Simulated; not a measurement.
# Monte Carlo simulation of the spins in GdZn

GdZn (space group Pm3̄m, No. 221), a = 3.618 Å. Classical Heisenberg spins (512 of them), simulated by Monte Carlo with exchange couplings computed with LDA with a Hubbard term (U − J = 6.0 eV on Gd, a chosen value on which the result depends).

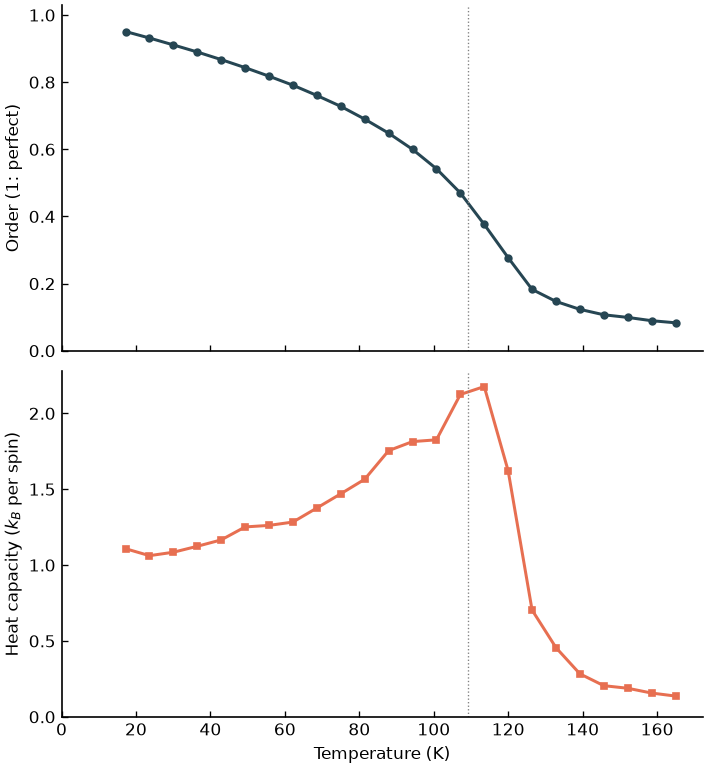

The heat capacity peaks near 109 K, where the ferromagnetic order breaks down. Mean-field theory with the same couplings puts the transition at 138 K, about 30 % higher, because it leaves out the fluctuations of neighbouring spins. Couplings and temperature belong to the order that was computed; the real material may order differently. Above the peak a little order remains because the simulated piece of crystal is finite, and the scatter of the points is statistical. Towards low temperature the heat capacity tends to one k_B per spin, not to zero: the spins are classical vectors.

Cost of the run (SCF, exchange couplings and bands, from a saved state, LDA+U, spin-polarised, GdZn, 2 atoms, k-mesh 12×12×12, cutoff 420 eV): 10 min of wall time on 2 threads of Arm Neoverse V1, shared host. The earlier runs whose files it reads are not counted.
